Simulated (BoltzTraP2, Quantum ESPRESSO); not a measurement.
# Carriers in AlP

Wanted: the gap, valleys, effective masses and constant-relaxation-time transport of AlP.

Program: Quantum ESPRESSO 7.5. Level of theory: DFT PBEsol, scalar-relativistic, plane waves, PseudoDojo norm-conserving pseudopotentials. Results are calculated unless marked as measured.

The database entry behind the starting cell differs from later determinations by our own check (0.1 to 0.3 % short, probably kX units), so it need not match the best structure at ambient conditions.

### 1. Set-up

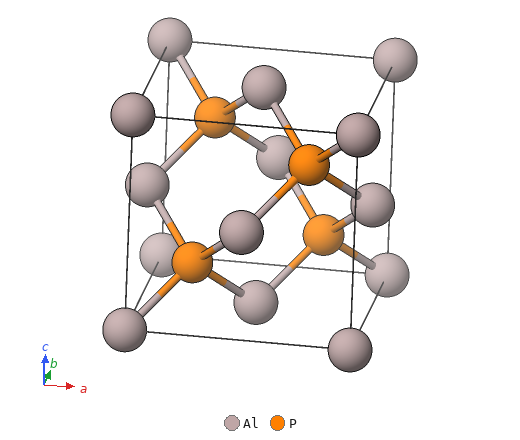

The starting structure, seen slightly off an axis (aluminium light grey, phosphorus orange). This picture shows the conventional cell, with its axes. Bonds to atoms that aren't drawn are left out. Some periodic images of atoms are drawn too.

### 2. A first look on a coarse mesh

A cheap first run: it tells metal from semiconductor and sets the mesh and the occupations of what follows.

Input file probe.in:

```
&CONTROL
  calculation = 'scf'
  prefix      = 'x'
  outdir      = './tmp'
  pseudo_dir  = './pseudo'
  tprnfor     = .true.
  tstress     = .true.
  verbosity   = 'high'
/
&SYSTEM
  ibrav       = 0
  nat         = 2
  ntyp        = 2
  ecutwfc     = 44.0
  occupations = 'smearing'
  smearing    = 'gaussian'
  degauss     = 0.01
/
&ELECTRONS
  conv_thr         = 1.0d-07
  mixing_beta      = 0.7
  electron_maxstep = 100
/
ATOMIC_SPECIES
 Al     26.9815  Al.upf
 P      30.9738  P.upf
CELL_PARAMETERS angstrom
     0.000000000    2.725500000    2.725500000
     2.725500000    0.000000000    2.725500000
     2.725500000    2.725500000    0.000000000
ATOMIC_POSITIONS crystal
 Al     0.000000000   0.000000000   0.000000000
 P      0.750000000   0.750000000   0.750000000
K_POINTS automatic
 6 6 6 0 0 0
```

Started as:

```sh
OMP_NUM_THREADS=1 mpirun -n 8 pw.x -nk 8 -in probe.in > probe.out
```

What it wrote:

```text
Program PWSCF v.7.5

     This program is part of the open-source Quantum ESPRESSO suite
     for quantum simulation of materials; please cite
         "P. Giannozzi et al., J. Phys.:Condens. Matter 21 395502 (2009);
         "P. Giannozzi et al., J. Phys.:Condens. Matter 29 465901 (2017);
         "P. Giannozzi et al., J. Chem. Phys. 152 154105 (2020);
     in publications or presentations arising from this work. More details at

     Message from routine setup:
     using ibrav=0 with symmetry is DISCOURAGED, use correct ibrav instead

     G-vector sticks info
     --------------------
     sticks:   dense  smooth     PW     G-vecs:    dense   smooth      PW
     Sum         649     649    199                10849    10849    1837

     Using Slab Decomposition

     bravais-lattice index     =            0
     lattice parameter (alat)  =       7.2838  a.u.
     unit-cell volume          =     273.2531 (a.u.)^3
     number of atoms/cell      =            2
     number of atomic types    =            2
     number of electrons       =         8.00
     number of Kohn-Sham states=            8
     kinetic-energy cutoff     =      44.0000  Ry
     charge density cutoff     =     176.0000  Ry
     scf convergence threshold =      1.0E-07
     mixing beta               =       0.7000
     number of iterations used =            8  plain     mixing
     Exchange-correlation= PBESOL
                           (   1   4  10   8   0   0   0)

     celldm(1)=   7.283834  celldm(2)=   0.000000  celldm(3)=   0.000000
     celldm(4)=   0.000000  celldm(5)=   0.000000  celldm(6)=   0.000000

     crystal axes: (cart. coord. in units of alat)
               a(1) = (   0.000000   0.707107   0.707107 )
               a(2) = (   0.707107   0.000000   0.707107 )
               a(3) = (   0.707107   0.707107   0.000000 )

     reciprocal axes: (cart. coord. in units 2 pi/alat)
               b(1) = ( -0.707107  0.707107  0.707107 )
               b(2) = (  0.707107 -0.707107  0.707107 )
               b(3) = (  0.707107  0.707107 -0.707107 )

     PseudoPot. # 1 for Al read from file:
     ./pseudo/Al.upf
     Pseudo is Norm-conserving + core correction, Zval =  3.0
     Using radial grid of 1876 points,  6 beta functions with:
                l(1) =   0
                l(2) =   0
                l(3) =   1
                l(4) =   1
                l(5) =   2
                l(6) =   2

     PseudoPot. # 2 for P  read from file:
     ./pseudo/P.upf
     Pseudo is Norm-conserving + core correction, Zval =  5.0
     Using radial grid of 1298 points,  6 beta functions with:
                l(1) =   0
                l(2) =   0
                l(3) =   1
                l(4) =   1
                l(5) =   2
                l(6) =   2

     atomic species   valence    mass     pseudopotential
     Al                3.00    26.98150     Al( 1.00)
     P                 5.00    30.97380     P ( 1.00)

     24 Sym. Ops. (no inversion) found

                                    s                        frac. trans.

      isym =  1     identity

 cryst.   s( 1) = (     1          0          0      )
                  (     0          1          0      )
                  (     0          0          1      )

 cart.    s( 1) = (  1.0000000 -0.0000000  0.0000000 )
                  ( -0.0000000  1.0000000  0.0000000 )
                  ( -0.0000000  0.0000000  1.0000000 )

      isym =  2     180 deg rotation - cart. axis [0,0,1]

 cryst.   s( 2) = (     0          1         -1      )
                  (     1          0         -1      )
                  (     0          0         -1      )

 cart.    s( 2) = ( -1.0000000  0.0000000  0.0000000 )
                  (  0.0000000 -1.0000000  0.0000000 )
                  (  0.0000000 -0.0000000  1.0000000 )

      isym =  3     180 deg rotation - cart. axis [0,1,0]

 cryst.   s( 3) = (     0         -1          1      )
                  (     0         -1          0      )
                  (     1         -1          0      )

 cart.    s( 3) = ( -1.0000000 -0.0000000 -0.0000000 )
                  (  0.0000000  1.0000000 -0.0000000 )
                  (  0.0000000  0.0000000 -1.0000000 )

      isym =  4     180 deg rotation - cart. axis [1,0,0]

 cryst.   s( 4) = (    -1          0          0      )
                  (    -1          0          1      )
                  (    -1          1          0      )

 cart.    s( 4) = (  1.0000000  0.0000000 -0.0000000 )
                  ( -0.0000000 -1.0000000 -0.0000000 )
                  ( -0.0000000 -0.0000000 -1.0000000 )

      isym =  5     120 deg rotation - cart. axis [-1,-1,-1]

 cryst.   s( 5) = (     0          0          1      )
[...]
cart.    s( 5) = (  0.0000000  1.0000000 -0.0000000 )
[...]
isym =  6     120 deg rotation - cart. axis [-1,1,1]

 cryst.   s( 6) = (     1         -1          0      )
[...]
cart.    s( 6) = ( -0.0000000 -1.0000000 -0.0000000 )
[...]
isym =  7     120 deg rotation - cart. axis [1,1,-1]

 cryst.   s( 7) = (    -1          1          0      )
[...]
cart.    s( 7) = ( -0.0000000  1.0000000  0.0000000 )
[...]
isym =  8     120 deg rotation - cart. axis [1,-1,1]

 cryst.   s( 8) = (     0          0         -1      )
[...]
cart.    s( 8) = (  0.0000000 -1.0000000  0.0000000 )
[...]
isym =  9     120 deg rotation - cart. axis [1,1,1]

 cryst.   s( 9) = (     0          1          0      )
[...]
cart.    s( 9) = ( -0.0000000  0.0000000  1.0000000 )
[...]
isym = 10     120 deg rotation - cart. axis [-1,1,-1]

 cryst.   s(10) = (    -1          0          1      )
[...]
cart.    s(10) = (  0.0000000 -0.0000000  1.0000000 )
[...]
isym = 11     120 deg rotation - cart. axis [1,-1,-1]

 cryst.   s(11) = (     1          0         -1      )
[...]
cart.    s(11) = (  0.0000000  0.0000000 -1.0000000 )
[...]
isym = 12     120 deg rotation - cart. axis [-1,-1,1]

 cryst.   s(12) = (     0         -1          0      )
[...]
cart.    s(12) = ( -0.0000000 -0.0000000 -1.0000000 )
[...]
isym = 13     inv. 180 deg rotation - cart. axis [1,1,0]

 cryst.   s(13) = (     1          0         -1      )
[...]
cart.    s(13) = (  0.0000000 -1.0000000  0.0000000 )
[...]
occupation numbers
     1.0000   1.0000   1.0000   1.0000   0.0000   0.0000   0.0000   0.0000

          k = 0.1179 0.1179-0.1179 (  1354 PWs)   bands (ev):

    -6.2244   3.1266   4.7832   4.7832   8.5792   9.9682   9.9682  10.6244

     occupation numbers
     1.0000   1.0000   1.0000   1.0000   0.0000   0.0000   0.0000   0.0000

          k = 0.2357 0.2357-0.2357 (  1356 PWs)   bands (ev):

    -5.4228   0.6327   4.4079   4.4079   8.0029  10.0030  10.0030  12.8399

     occupation numbers
     1.0000   1.0000   1.0000   1.0000   0.0000   0.0000   0.0000   0.0000

          k =-0.3536-0.3536 0.3536 (  1350 PWs)   bands (ev):

    -4.8220  -0.5780   4.2573   4.2573   7.7642   9.7656   9.7656  13.1195

     occupation numbers
     1.0000   1.0000   1.0000   1.0000   0.0000   0.0000   0.0000   0.0000

          k = 0.2357 0.0000-0.0000 (  1335 PWs)   bands (ev):

    -6.1209   3.3121   4.2679   4.2679   8.5356   9.6409  10.8455  10.8455

     occupation numbers
     1.0000   1.0000   1.0000   1.0000   0.0000   0.0000   0.0000   0.0000

          k = 0.3536 0.1179-0.1179 (  1338 PWs)   bands (ev):

    -5.4717   1.3829   3.6683   3.8346   8.3342   9.9106  10.7310  11.3918

     occupation numbers
     1.0000   1.0000   1.0000   1.0000   0.0000   0.0000   0.0000   0.0000

          k =-0.2357-0.4714 0.4714 (  1348 PWs)   bands (ev):

    -4.7017  -0.2132   2.9916   3.8113   8.2498  10.0358  10.8939  12.3605

     occupation numbers
     1.0000   1.0000   1.0000   1.0000   0.0000   0.0000   0.0000   0.0000

          k =-0.1179-0.3536 0.3536 (  1347 PWs)   bands (ev):

    -4.9188   0.1901   2.7599   4.1955   8.6884  10.0628  10.6053  12.6761

     occupation numbers
     1.0000   1.0000   1.0000   1.0000   0.0000   0.0000   0.0000   0.0000

          k = 0.0000-0.2357 0.2357 (  1354 PWs)   bands (ev):

[...]
occupation numbers
[...]
k = 0.4714 0.0000-0.0000 (  1347 PWs)   bands (ev):

[...]
occupation numbers
[...]
k =-0.1179-0.5893 0.5893 (  1343 PWs)   bands (ev):

[...]
occupation numbers
[...]
k =-0.0000-0.4714 0.4714 (  1336 PWs)   bands (ev):

[...]
occupation numbers
[...]
k =-0.7071 0.0000 0.0000 (  1362 PWs)   bands (ev):

    -4.1493  -0.3311   2.8916   2.8916   6.4515   7.3918  16.0333  16.0334

     occupation numbers
     1.0000   1.0000   1.0000   1.0000   0.0000   0.0000   0.0000   0.0000

          k =-0.2357-0.4714 0.7071 (  1348 PWs)   bands (ev):

    -4.7873   0.5639   2.2990   3.4047   8.7815   9.7848  10.4570  13.1941

     occupation numbers
     1.0000   1.0000   1.0000   1.0000   0.0000   0.0000   0.0000   0.0000

          k =-0.1179-0.3536 0.5893 (  1338 PWs)   bands (ev):

    -4.3155  -0.0125   1.8373   3.0024   8.9775   9.9195  11.8581  12.6017

     occupation numbers
     1.0000   1.0000   1.0000   1.0000   0.0000   0.0000   0.0000   0.0000

          k =-0.7071 0.2357 0.0000 (  1336 PWs)   bands (ev):

    -4.1103  -0.0549   2.0589   2.2986   8.2270   9.2647  12.6031  12.9750

     occupation numbers
     1.0000   1.0000   1.0000   1.0000   0.0000   0.0000   0.0000   0.0000

     the Fermi energy is     5.7388 ev

!    total energy              =     -18.56603025 Ry
     estimated scf accuracy    <          4.9E-10 Ry
     smearing contrib. (-TS)   =      -0.00000000 Ry
     internal energy E=F+TS    =     -18.56603025 Ry

     The total energy is F=E-TS. E is the sum of the following terms:
     one-electron contribution =       3.35180995 Ry
     hartree contribution      =       1.81202500 Ry
     xc contribution           =      -6.26115465 Ry
     ewald contribution        =     -17.46871055 Ry

     convergence has been achieved in   6 iterations

     Forces acting on atoms (cartesian axes, Ry/au):

     atom    1 type  1   force =     0.00000000    0.00000000    0.00000000
     atom    2 type  2   force =    -0.00000000   -0.00000000   -0.00000000
     The non-local contrib.  to forces
     atom    1 type  1   force =     0.00000000   -0.00000000    0.00000000
     atom    2 type  2   force =     0.00000000   -0.00000000   -0.00000000
     The ionic contribution  to forces
     atom    1 type  1   force =    -0.00000000   -0.00000000   -0.00000000
     atom    2 type  2   force =    -0.00000000   -0.00000000   -0.00000000
     The local contribution  to forces
     atom    1 type  1   force =    -0.00000000    0.00000000   -0.00000000
     atom    2 type  2   force =     0.00000000    0.00000000    0.00000000
     The core correction contribution to forces
     atom    1 type  1   force =    -0.00000000   -0.00000000    0.00000000
     atom    2 type  2   force =    -0.00000000   -0.00000000   -0.00000000
     The Hubbard contrib.    to forces
     atom    1 type  1   force =     0.00000000    0.00000000    0.00000000
     atom    2 type  2   force =     0.00000000    0.00000000    0.00000000
     The SCF correction term to forces
     atom    1 type  1   force =     0.00000000   -0.00000000   -0.00000000
     atom    2 type  2   force =    -0.00000000    0.00000000    0.00000000

     Total force =     0.000000     Total SCF correction =     0.000000

     Computing stress (Cartesian axis) and pressure

          total   stress  (Ry/bohr**3)                   (kbar)     P=        9.13
   0.00006209   0.00000000   0.00000000            9.13        0.00        0.00
   0.00000000   0.00006209   0.00000000            0.00        9.13        0.00
   0.00000000   0.00000000   0.00006209            0.00        0.00        9.13

     kinetic stress (kbar)   2434.15     -0.00     -0.00
                               -0.00   2434.15      0.00
                               -0.00      0.00   2434.15

     local   stress (kbar)   -866.78      0.00      0.00
                                0.00   -866.78      0.00
                                0.00      0.00   -866.78

     nonloc. stress (kbar)   2203.96     -0.00      0.00
                               -0.00   2203.96     -0.00
                                0.00     -0.00   2203.96

     hartree stress (kbar)    325.17      0.00     -0.00
                                0.00    325.17     -0.00
                               -0.00     -0.00    325.17

     exc-cor stress (kbar)   -213.00      0.00     -0.00
                                0.00   -213.00     -0.00
                               -0.00     -0.00   -213.00

     corecor stress (kbar)   -739.63      0.00      0.00
                                0.00   -739.63      0.00
                                0.00      0.00   -739.63

     ewald   stress (kbar)  -3134.74      0.00      0.00
                                0.00  -3134.74      0.00
                                0.00      0.00  -3134.74

     hubbard stress (kbar)      0.00      0.00      0.00
                                0.00      0.00      0.00
                                0.00      0.00      0.00

     DFT-D   stress (kbar)      0.00      0.00      0.00
[...]
XDM     stress (kbar)      0.00      0.00      0.00
[...]
dft-nl  stress (kbar)      0.00      0.00      0.00
                                0.00      0.00      0.00
                                0.00      0.00      0.00

     TS-vdW  stress (kbar)      0.00      0.00      0.00
                                0.00      0.00      0.00
                                0.00      0.00      0.00

     MDB     stress (kbar)      0.00      0.00      0.00
                                0.00      0.00      0.00
                                0.00      0.00      0.00

     3D-RISM stress (kbar)      0.00      0.00      0.00
                                0.00      0.00      0.00
                                0.00      0.00      0.00

     Writing all to output data dir ./tmp/x.save/ :
     XML data file, charge density, pseudopotentials, collected wavefunctions

   JOB DONE.
```

Elapsed: 1.1 s, on 8 MPI ranks of Arm Neoverse V2, shared host; peak memory 0.08 GiB.

This step gave:

```yaml
free_energy: -252.6037 eV
energy_per_atom: -126.3019 eV
volume_per_atom: 20.25 Å³
pressure: 0.9130 GPa
gap_on_the_ground_state_mesh: 1.422 eV
```

The cell starts near rest (0.9 GPa), and the mesh shows a gap of 1.42 eV.

(Part 1 of 4 ends here.)

[Launcher and loader lines and one remark on files are left out of these logs.]

[Logs are printed without paths, hosts, clocks, repeated set-up lines and the standing remarks that a program may print on its own settings, such as how far it seeks lower states.]

[Hosts, paths, dates, database ids (printed as entryN), source tags and the programs' standing remarks are cut or masked in the printed files.]
